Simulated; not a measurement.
## MoTe2: phonon calculation

MoTe2 (P6₃/mmc, 6 atoms in the cell), computed with DFT, r2SCAN, PAW with the program's default frozen-core files, scalar-relativistic; harmonic phonons by finite displacements, no spin polarisation.

The structure derives from an entry of the Crystallography Open Database. It belongs to a series of runs on one base structure; here: volume scaled by 1.015, PAW files. Figures and captions count atoms from 1; the log counts them from 0 in places.

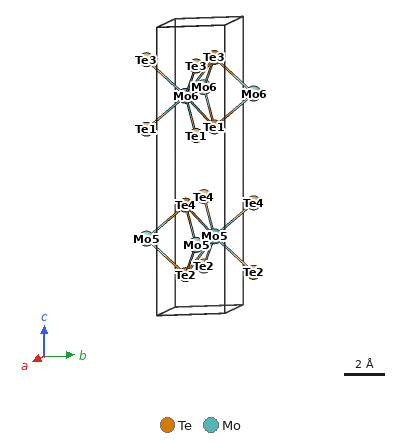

**Figure 1.** The structure (ball-and-stick view of the cell of the calculation, seen slightly off an axis; neighbours outside the cell are drawn fainter; atoms are numbered from 1 in the order of the input). An atom can appear more than once, as a periodic image.

Input:
```yaml
crystal:
  lattice:
    - [3.58124626625, 0.0, 0.0]
    - [-1.79062313312, 3.10145024378, 0.0]
    - [0.0, 0.0, 14.79829655164]
  atoms:
    - { symbol: Te, position: [0.333333333333, 0.666666666667, 0.629437061548] }
    - { symbol: Te, position: [0.666666666667, 0.333333333333, 0.129437061548] }
    - { symbol: Te, position: [0.333333333333, 0.666666666667, 0.870562938452] }
    - { symbol: Te, position: [0.666666666667, 0.333333333333, 0.370562938452] }
    - { symbol: Mo, position: [0.333333333333, 0.666666666667, 0.25] }
    - { symbol: Mo, position: [0.666666666667, 0.333333333333, 0.75] }
kpoints:
  mp_grid: { grid: [6, 6, 2] }
scf:
  occupations: { method: fixed }
hamiltonian:
  xc: r2scan
  pseudopotentials: { kind: paw }
phonons:
  supercell: [1, 1, 1]
```

Hardware: 2 threads of Intel Xeon @ 2.50GHz (Skylake/Cascade Lake), 16 GiB of memory available, shared host.

Launch command:
```bash
dft run input.yaml --threads 2 --pin off --max-ram 6144MiB --backend cpu --events-out ev --progress --plain --runs-dir out
```

What the program printed:
```
Engine: dft, x86_64-unknown-linux-gnu
Pseudopotentials: kind: paw
Pseudopotential: Te, paw, valence charge 16, recommended cutoff 500 eV (meta_gga), Te.paw
Pseudopotential: Mo, paw, valence charge 14, recommended cutoff 500 eV (meta_gga), Mo.paw
Functional definition: r2SCAN
  parameter k0 = 0.174
  parameter k1 = 0.065
  parameter a1 = 4.9479
  exchange = r2scan_x(k0 = k0, k1 = k1, a1 = a1)
  correlation = r2scan_c
Crystal: 6 atoms, lattice volume = 164.366 Å³
Basis set: ecut = 500 eV, 4205 PW (Γ), exchange–correlation on 135×135×540 points (125 copies of the dense FFT grid, shifted against one another)
Bands: 56, of which v1, the nominal top of the filled ones, is band 46 counted from 1 (45 counted from 0)
Symmetry: 24 space group operations
k-points: 14 of 72
Non-local potential: Te, projectors of the file, l = 0: 2, l = 1: 2, l = 2: 2, l = 3: 2
Non-local potential: Mo, projectors of the file, l = 0: 3, l = 1: 2, l = 2: 2, l = 3: 1
PAW form: soft (Blöchl's): semilocal exchange-correlation on the pseudo side does not see the compensation charge
PAW frozen core: Te, regenerated for the run's functional (the file was generated under x = pbe(κ = 0.804, μ = 0.2195149727645171), c = pbe(β = 0.06672455060314922))
PAW frozen core: Mo, regenerated for the run's functional (the file was generated under x = pbe(κ = 0.804, μ = 0.2195149727645171), c = pbe(β = 0.06672455060314922))
PAW one-centre angular grid: Te, 590 points (default); XC on 160 Gauss nodes
PAW one-centre angular grid: Mo, 590 points (default); XC on 160 Gauss nodes
Initial density: superposition of atomic densities (neutral atoms: chi_scale 0, normalization atom), corrected by the library's trained network
Initial wavefunctions: pseudopotential atomic-orbital guess
Functional: x = r2scan, c = r2scan; τ floored in thin density (d = 2e-4 eV/Å³)
SCF iter   1: F=—  HF=-37916.236128 eV  |F-HF|=—  |Δ(HF+E_count)|=         —  Δρ=7.72e-3  dr2=1.74e-1  dr2_τ=3.88e-2  ethr=1.77e-3  ⟨swp⟩=5.0  Hψ=2468  notcnv=0  defer=93
preconditioner: auto → Resta (q_TF=auto, 2.477 Å⁻¹)  ε∞=6.0  [insulator: Δε(μ)=1.009 eV  Ē_g=7.735 eV  n_scr=52 (ndim 8)  ℏωp=17.4 eV  f_vac=0.078  ε∞_Penn≈6.0]
SCF iter   2: F=—  HF=-37916.292549 eV  |F-HF|=—  |Δ(HF+E_count)|=   5.64e-2  Δρ=4.30e-3  dr2=3.83e-2  dr2_τ=1.01e-2  ethr=1.90e-4  ⟨swp⟩=2.9  Hψ=1196  notcnv=0  defer=110
SCF iter   3: F=—  HF=-37916.293155 eV  |F-HF|=—  |Δ(HF+E_count)|=   6.05e-4  Δρ=2.52e-3  dr2=3.94e-3  dr2_τ=2.70e-4  ethr=4.16e-5  ⟨swp⟩=2.1  Hψ=856  notcnv=0  defer=110
SCF iter   4: F=—  HF=-37916.298220 eV  |F-HF|=—  |Δ(HF+E_count)|=   5.06e-3  Δρ=2.57e-4  dr2=8.10e-5  dr2_τ=6.75e-6  ethr=4.28e-6  ⟨swp⟩=2.6  Hψ=1123  notcnv=0  defer=110
SCF iter   5: F=—  HF=-37916.298290 eV  |F-HF|=—  |Δ(HF+E_count)|=   7.07e-5  Δρ=6.65e-5  dr2=7.20e-6  dr2_τ=2.70e-7  ethr=8.81e-8  ⟨swp⟩=3.0  Hψ=1527  notcnv=0  defer=109
SCF iter   6: F=—  HF=-37916.298392 eV  |F-HF|=—  |Δ(HF+E_count)|=   1.02e-4  Δρ=1.65e-5  dr2=6.21e-7  dr2_τ=1.28e-8  ethr=7.82e-9  ⟨swp⟩=2.0  Hψ=997  notcnv=0  defer=86
SCF iter   7: F=—  HF=-37916.298393 eV  |F-HF|=—  |Δ(HF+E_count)|=   7.42e-7  Δρ=4.18e-6  dr2=2.61e-8  dr2_τ=1.64e-9  ethr=6.75e-10  ⟨swp⟩=2.0  Hψ=995  notcnv=0  defer=85
SCF iter   8: F=—  HF=-37916.298393 eV  |F-HF|=—  |Δ(HF+E_count)|=   3.58e-8  Δρ=1.02e-6  dr2=1.59e-9  dr2_τ=1.12e-10  ethr=2.83e-11  ⟨swp⟩=3.0  Hψ=1582  notcnv=0  defer=86
SCF iter   9: F=—  HF=-37916.298393 eV  |F-HF|=—  |Δ(HF+E_count)|=   1.08e-9  Δρ=2.80e-7  dr2=1.18e-10  dr2_τ=4.55e-12  ethr=1.73e-12  ⟨swp⟩=2.0  Hψ=1359  notcnv=0  defer=86
SCF iter  10: F=-37916.298393 eV  HF=-37916.298393 eV  |F-HF|=7.28e-12  |Δ(HF+E_count)|=  9.46e-11  Δρ=6.08e-8  dr2=9.14e-12  dr2_τ=2.16e-13  ethr=1.00e-12  ⟨swp⟩=13.4  Hψ=3787  notcnv=0
SCF 1 converged in 10 iterations: F = -37916.298393 eV  dr2 = 9.14e-12
  greatest PAW one-centre occupation: 0.997 electrons in one spin orbital (limit 2), on the Te atom at site 3 (counted from 0), in its partial waves of l = 2
Initial density: handed on by an earlier stage of this run
Initial wavefunctions: those handed on with the density
iter 1 solved again at ethr=1.00e-12 eV; its pass at ethr=3.10e-3 eV (dr2=2.38e-11 eV) is discarded
SCF iter   1: F=—  HF=-37916.298393 eV  |F-HF|=—  |Δ(HF+E_count)|=         —  Δρ=6.07e-8  dr2=9.12e-12  dr2_τ=2.17e-13  ethr=1.00e-12  ⟨swp⟩=2.1  Hψ=2855  notcnv=0
preconditioner: auto → Resta (q_TF=auto, 2.477 Å⁻¹)  ε∞=6.1  [insulator: Δε(μ)=0.994 eV  Ē_g=7.692 eV  n_scr=52 (ndim 8)  ℏωp=17.4 eV  f_vac=0.081  ε∞_Penn≈6.1]
SCF iter   2: F=-37916.298393 eV  HF=-37916.298393 eV  |F-HF|=7.28e-12  |Δ(HF+E_count)|=  2.18e-11  Δρ=4.13e-8  dr2=3.30e-12  dr2_τ=3.02e-13  ethr=1.00e-12  ⟨swp⟩=4.0  Hψ=1899  notcnv=0
SCF 2 converged in 2 iterations: F = -37916.298393 eV  dr2 = 3.30e-12
  greatest PAW one-centre occupation: 0.997 electrons in one spin orbital (limit 2), on the Te atom at site 2 (counted from 0), in its partial waves of l = 2
Symmetry: 1 space group operations
k-points: 40 of 72 (time reversal used)
iter 1 solved again at ethr=2.33e-8 eV; its pass at ethr=3.10e-3 eV (dr2=2.15e-5 eV) is discarded
SCF iter   1: F=—  HF=-37916.298238 eV  |F-HF|=—  |Δ(HF+E_count)|=         —  Δρ=6.52e-5  dr2=3.24e-5  dr2_τ=5.08e-7  ethr=2.33e-8  ⟨swp⟩=3.1  Hψ=8938  notcnv=0  defer=302
preconditioner: auto → Resta (q_TF=auto, 2.477 Å⁻¹)  ε∞=6.1  [insulator: Δε(μ)=0.994 eV  Ē_g=7.693 eV  n_scr=52 (ndim 8)  ℏωp=17.4 eV  f_vac=0.081  ε∞_Penn≈6.1]
SCF iter   2: F=—  HF=-37916.298234 eV  |F-HF|=—  |Δ(HF+E_count)|=   3.50e-6  Δρ=3.77e-5  dr2=2.78e-6  dr2_τ=1.15e-7  ethr=2.33e-8  ⟨swp⟩=2.0  Hψ=2475  notcnv=0  defer=142
SCF iter   3: F=—  HF=-37916.298341 eV  |F-HF|=—  |Δ(HF+E_count)|=   1.07e-4  Δρ=1.99e-5  dr2=5.57e-7  dr2_τ=2.00e-8  ethr=3.02e-9  ⟨swp⟩=2.1  Hψ=2544  notcnv=0  defer=112
SCF iter   4: F=—  HF=-37916.298341 eV  |F-HF|=—  |Δ(HF+E_count)|=   4.37e-8  Δρ=3.75e-6  dr2=2.53e-8  dr2_τ=1.19e-9  ethr=6.05e-10  ⟨swp⟩=2.0  Hψ=2841  notcnv=0  defer=112
SCF iter   5: F=—  HF=-37916.298341 eV  |F-HF|=—  |Δ(HF+E_count)|=   1.15e-8  Δρ=2.10e-6  dr2=1.82e-8  dr2_τ=1.36e-9  ethr=2.75e-11  ⟨swp⟩=2.0  Hψ=3882  notcnv=0  defer=112
SCF iter   6: F=—  HF=-37916.298341 eV  |F-HF|=—  |Δ(HF+E_count)|=  6.62e-10  Δρ=1.01e-6  dr2=3.60e-9  dr2_τ=2.86e-10  ethr=1.98e-11  ⟨swp⟩=2.0  Hψ=2588  notcnv=0  defer=112
SCF iter   7: F=—  HF=-37916.298341 eV  |F-HF|=—  |Δ(HF+E_count)|=  2.76e-10  Δρ=3.01e-7  dr2=2.12e-10  dr2_τ=3.88e-12  ethr=3.91e-12  ⟨swp⟩=2.0  Hψ=2560  notcnv=0  defer=112
SCF iter   8: F=—  HF=-37916.298341 eV  |F-HF|=—  |Δ(HF+E_count)|=  1.31e-10  Δρ=1.14e-7  dr2=5.25e-11  dr2_τ=3.52e-12  ethr=1.00e-12  ⟨swp⟩=1.7  Hψ=2289  notcnv=0  defer=112
SCF iter   9: F=—  HF=-37916.298341 eV  |F-HF|=—  |Δ(HF+E_count)|=  1.46e-11  Δρ=5.62e-8  dr2=1.23e-11  dr2_τ=1.19e-12  ethr=1.00e-12  ⟨swp⟩=1.1  Hψ=2128  notcnv=0  defer=112
SCF iter  10: F=-37916.298341 eV  HF=-37916.298341 eV  |F-HF|=7.28e-12  |Δ(HF+E_count)|=  7.28e-12  Δρ=1.98e-8  dr2=1.12e-12  dr2_τ=1.22e-14  ethr=1.00e-12  ⟨swp⟩=5.4  Hψ=7761  notcnv=0
SCF 3 converged in 10 iterations: F = -37916.298341 eV  dr2 = 1.12e-12
Symmetry: 2 space group operations
k-points: 26 of 72 (time reversal used)
iter 1 solved again at ethr=1.78e-8 eV; its pass at ethr=3.10e-3 eV (dr2=1.64e-5 eV) is discarded
SCF iter   1: F=—  HF=-37916.298257 eV  |F-HF|=—  |Δ(HF+E_count)|=         —  Δρ=4.48e-5  dr2=9.69e-6  dr2_τ=2.81e-7  ethr=1.78e-8  ⟨swp⟩=3.0  Hψ=6114  notcnv=0  defer=157
preconditioner: auto → Resta (q_TF=auto, 2.477 Å⁻¹)  ε∞=6.1  [insulator: Δε(μ)=0.991 eV  Ē_g=7.694 eV  n_scr=52 (ndim 8)  ℏωp=17.4 eV  f_vac=0.081  ε∞_Penn≈6.1]
SCF iter   2: F=—  HF=-37916.298255 eV  |F-HF|=—  |Δ(HF+E_count)|=   1.78e-6  Δρ=2.50e-5  dr2=1.27e-6  dr2_τ=6.93e-8  ethr=1.05e-8  ⟨swp⟩=2.0  Hψ=1599  notcnv=0  defer=98
SCF iter   3: F=—  HF=-37916.298365 eV  |F-HF|=—  |Δ(HF+E_count)|=   1.10e-4  Δρ=1.34e-5  dr2=3.10e-7  dr2_τ=1.71e-8  ethr=1.38e-9  ⟨swp⟩=2.0  Hψ=1710  notcnv=0  defer=79
SCF iter   4: F=—  HF=-37916.298365 eV  |F-HF|=—  |Δ(HF+E_count)|=   3.01e-8  Δρ=7.25e-6  dr2=2.56e-7  dr2_τ=2.20e-8  ethr=3.37e-10  ⟨swp⟩=2.0  Hψ=1996  notcnv=0  defer=79
SCF iter   5: F=—  HF=-37916.298365 eV  |F-HF|=—  |Δ(HF+E_count)|=   2.40e-8  Δρ=1.82e-6  dr2=7.94e-9  dr2_τ=3.11e-10  ethr=2.78e-10  ⟨swp⟩=2.0  Hψ=1608  notcnv=0  defer=79
SCF iter   6: F=—  HF=-37916.298365 eV  |F-HF|=—  |Δ(HF+E_count)|=   2.02e-9  Δρ=5.49e-7  dr2=8.53e-10  dr2_τ=3.46e-11  ethr=8.63e-12  ⟨swp⟩=2.0  Hψ=1809  notcnv=0  defer=79
SCF iter   7: F=—  HF=-37916.298365 eV  |F-HF|=—  |Δ(HF+E_count)|=  4.22e-10  Δρ=4.64e-7  dr2=9.71e-10  dr2_τ=7.40e-11  ethr=1.00e-12  ⟨swp⟩=2.0  Hψ=1849  notcnv=0  defer=79
SCF iter   8: F=—  HF=-37916.298365 eV  |F-HF|=—  |Δ(HF+E_count)|=  6.55e-11  Δρ=1.23e-7  dr2=5.64e-11  dr2_τ=3.68e-12  ethr=1.00e-12  ⟨swp⟩=2.0  Hψ=1651  notcnv=0  defer=79
SCF iter   9: F=-37916.298365 eV  HF=-37916.298365 eV  |F-HF|=0.00e0  |Δ(HF+E_count)|=  7.28e-12  Δρ=3.29e-8  dr2=3.25e-12  dr2_τ=7.83e-14  ethr=1.00e-12  ⟨swp⟩=5.2  Hψ=6186  notcnv=0
SCF 4 converged in 9 iterations: F = -37916.298365 eV  dr2 = 3.25e-12
  greatest PAW one-centre occupation: 0.997 electrons in one spin orbital (limit 2), on the Te atom at site 0 (counted from 0), in its partial waves of l = 2
iter 1 solved again at ethr=1.00e-12 eV; its pass at ethr=3.10e-3 eV (dr2=2.60e-10 eV) is discarded
SCF iter   1: F=—  HF=-37916.298367 eV  |F-HF|=—  |Δ(HF+E_count)|=         —  Δρ=5.71e-7  dr2=2.34e-10  dr2_τ=8.05e-9  ethr=1.00e-12  ⟨swp⟩=3.0  Hψ=6257  notcnv=0  defer=74
preconditioner: auto → Resta (q_TF=auto, 2.477 Å⁻¹)  ε∞=6.1  [insulator: Δε(μ)=0.994 eV  Ē_g=7.691 eV  n_scr=52 (ndim 8)  ℏωp=17.4 eV  f_vac=0.081  ε∞_Penn≈6.1]
SCF iter   2: F=—  HF=-37916.298367 eV  |F-HF|=—  |Δ(HF+E_count)|=  9.90e-10  Δρ=3.11e-7  dr2=9.04e-11  dr2_τ=7.27e-12  ethr=1.00e-12  ⟨swp⟩=2.0  Hψ=1815  notcnv=0  defer=74
SCF iter   3: F=—  HF=-37916.298367 eV  |F-HF|=—  |Δ(HF+E_count)|=  5.82e-11  Δρ=1.54e-7  dr2=3.17e-11  dr2_τ=2.47e-12  ethr=1.00e-12  ⟨swp⟩=1.0  Hψ=1381  notcnv=0  defer=74
SCF iter   4: F=-37916.298367 eV  HF=-37916.298367 eV  |F-HF|=7.28e-12  |Δ(HF+E_count)|=    0.00e0  Δρ=2.81e-8  dr2=2.29e-12  dr2_τ=7.80e-14  ethr=1.00e-12  ⟨swp⟩=5.0  Hψ=6143  notcnv=0
SCF 5 converged in 4 iterations: F = -37916.298367 eV  dr2 = 2.29e-12
  greatest PAW one-centre occupation: 0.997 electrons in one spin orbital (limit 2), on the Te atom at site 1 (counted from 0), in its partial waves of l = 2
SCF converged after 2 iterations
Free energy (F): -37916.298393 eV
Harris-Foulkes:  -37916.298393 eV  (|F-HF|=7.28e-12)
Internal energy: -37916.298393 eV  (E = F + TS)
E sigma→0 (E₀):  -37916.298393 eV
Fermi energy:    10.740557 eV
--- Per-component energies (eV) ---
  E_band       = -1357.977214
  E_kinetic    = 1602.797265
  E_local      = -8699.556420  (includes V_loc(G=0)·N_el)
  E_nonlocal   = -953.698473
  E_hartree    = 4723.737517
  E_xc         = -817.380299
  E_vxc        = -958.269652  (∫ρ·V_xc dr)
  E_paw        = -25182.310868  (= ΣΔE_a)
  E_vpaw       = -1857.755852  (= ΣTr[D̂ρ^β])
  E_aug_tail   = -0.000161  (compensation charges beyond the density's cutoff)
  E_vtau       = 61.031049  (kinetic-family band-sum trace: ∫τ·v_τ [+ j·A + Jᵃ·Aᵃ] dr)
  E_ewald      = -8590.583969
  E_core_change = 0.697015  (= ΣΔE_core)
  E_smearing   = -0.000000  (= −TS)
  E_closure    = 0.000000  (closes the sum)
  Σ components = -37916.298393   (vs F -37916.298393, Δ=0.00e0)
--- Forces (eV/Å), atoms counted from 1 ---
  atom   1  Te     0.00000000     0.00000000    -0.00041660
  atom   2  Te    -0.00000000    -0.00000000    -0.00041660
  atom   3  Te     0.00000000     0.00000000     0.00041660
  atom   4  Te    -0.00000000    -0.00000000     0.00041660
  atom   5  Mo     0.00000000     0.00000000     0.00000000
  atom   6  Mo    -0.00000000    -0.00000000     0.00000000
  max |Σ_I F_I| component: 1.97e-17 eV/Å
--- Band table (eV; the first three rows and the last of 14) ---
  k-point 0: bands = ["-52.0105", "-52.0105", "-26.7477", "-26.7477", "-26.7476", "-26.7476", "-26.7289", "-26.7289", "-26.7288", "-26.7288", "-26.6742", "-26.6742", "-26.6738", "-26.6738", "-26.6603", "-26.6603", "-26.6600", "-26.6600", "-26.6453", "-26.6447", "-26.6342", "-26.6336", "-25.4037", "-25.4037", "-25.2956", "-25.2956", "-25.2956", "-25.2956", "-2.4536", "-2.3125", "-1.4434", "-1.2068", "5.1260", "5.9184", "8.1445", "8.8097", "8.8097", "8.8170", "8.8170", "9.6190", "9.6190", "9.6350", "9.6350", "9.9992", "10.0243", "10.7406", "13.7253", "13.7253", "13.7835", "13.7835", "14.0089", "14.0089", "14.1243", "14.1243", "16.6144", "17.2759"]
  k-point 1: bands = ["-52.0105", "-52.0105", "-26.7477", "-26.7477", "-26.7477", "-26.7477", "-26.7288", "-26.7288", "-26.7288", "-26.7288", "-26.6740", "-26.6740", "-26.6740", "-26.6740", "-26.6602", "-26.6602", "-26.6602", "-26.6602", "-26.6450", "-26.6450", "-26.6339", "-26.6339", "-25.4037", "-25.4037", "-25.2956", "-25.2956", "-25.2956", "-25.2956", "-2.3901", "-2.3901", "-1.3190", "-1.3190", "5.4622", "5.4622", "8.8133", "8.8133", "8.8133", "8.8133", "8.9055", "8.9055", "9.6270", "9.6270", "9.6270", "9.6270", "10.5981", "10.5981", "13.7488", "13.7488", "13.7488", "13.7488", "14.0721", "14.0721", "14.0721", "14.0721", "17.0536", "17.0536"]
  k-point 2: bands = ["-52.0085", "-52.0085", "-26.7434", "-26.7434", "-26.7422", "-26.7421", "-26.7354", "-26.7353", "-26.7241", "-26.7240", "-26.6767", "-26.6763", "-26.6752", "-26.6750", "-26.6681", "-26.6678", "-26.6608", "-26.6604", "-26.6433", "-26.6429", "-26.6314", "-26.6309", "-25.3835", "-25.3835", "-25.3291", "-25.3291", "-25.3010", "-25.3010", "-2.0771", "-1.9395", "-1.1802", "-0.9625", "5.5238", "6.2905", "7.8056", "8.0199", "8.0558", "8.5444", "9.0996", "9.1187", "9.1626", "9.1894", "9.5227", "9.9935", "10.2937", "10.3802", "12.6932", "12.9386", "12.9838", "13.1529", "13.3038", "13.4576", "13.9749", "14.1297", "17.2619", "18.2673"]
  k-point 13: bands = ["-52.0015", "-52.0015", "-26.7578", "-26.7578", "-26.7304", "-26.7304", "-26.7179", "-26.7179", "-26.7172", "-26.7172", "-26.6965", "-26.6965", "-26.6794", "-26.6794", "-26.6658", "-26.6658", "-26.6653", "-26.6653", "-26.6403", "-26.6403", "-26.6221", "-26.6221", "-25.4105", "-25.4105", "-25.3553", "-25.3553", "-25.3151", "-25.3151", "-0.1232", "-0.1232", "0.1783", "0.1783", "6.0239", "6.0239", "6.1380", "6.1380", "6.7733", "6.7733", "7.3375", "7.3375", "7.8168", "7.8168", "8.8331", "8.8331", "10.6476", "10.6476", "11.7358", "11.7358", "12.7145", "12.7145", "13.2442", "13.2442", "14.6894", "14.6894", "15.9475", "15.9475"]
--- Phonons: 3 displaced members + reference (amplitude 0.0025 Å, Σ member SCF iterations 23) ---
  symmetry images taken by strict's conditions (phonons.symmetry_images: auto; settled by no image being taken that strict refuses)
  ASR residual: 2.272e-4 → 0.000e0 eV/Å²; symmetrization residual: 6.766e-5 eV/Å²
  largest component of a force at the reference: 4.2e-4 eV/Å
  ASR residual per site (eV/Å²): 9.49e-5 9.49e-5 9.49e-5 9.49e-5 2.27e-4 2.27e-4
  Γ frequencies (cm⁻¹): 0.00 0.00 0.00 15.74 15.74 21.64 117.07 117.07 117.86 117.86 173.34 174.55 234.87 234.87 234.92 234.92 286.97 289.81
  density of states and harmonic sums: on the 20×20×5 q-mesh, interpolated from the force constants of a 1×1×1 supercell (no non-analytic term)
  largest difference from the sums on the solved wave vectors: F 1.34e-1 eV, S 3.92e-4 and C_V 2.58e-4 eV/K
  zero-point energy: 0.173531 eV/cell   skipped modes (ω ≤ 0): 3   left out of the sums: 8.33e-5 of the cell's modes: C_V's classical limit lies that fraction below 3 k_B per atom; for a crystal, a wire or a layer, F and S can be off by more, and a phonons.interpolated_qmesh denser along its periods is the remedy for the sampling
```

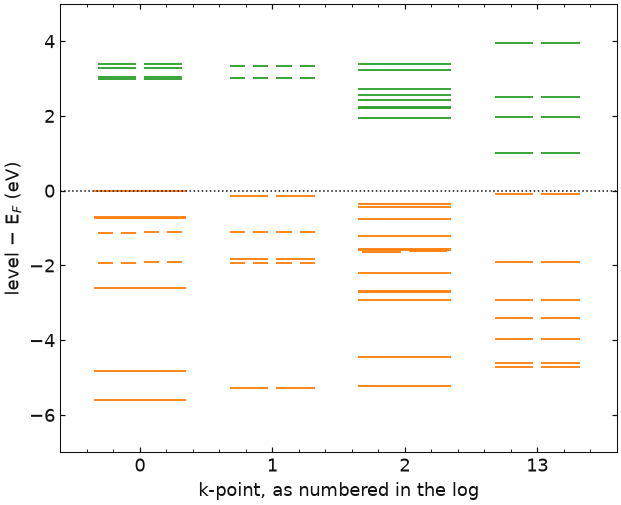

**Figure 2.** Kohn–Sham levels near the Fermi level (dotted) at the few k-points that the log prints; levels within 0.02 eV of each other stand side by side. Among these points the highest filled and lowest empty levels are 1.00 eV apart, which is the gap on the mesh.

Key numbers:

- outcome: converged
- space group (tolerance 0.01 Å): P6₃/mmc (194)
- electrons treated: 92
- free energy: −37916.2984 eV
- Fermi energy: 10.741 eV
- gap on the k-point mesh: 0.99 eV
- largest force (length of the vector): under 0.001 eV/Å
- wall time: 77 s (CPU time 2.5 min)
- peak memory: 1.3 GiB
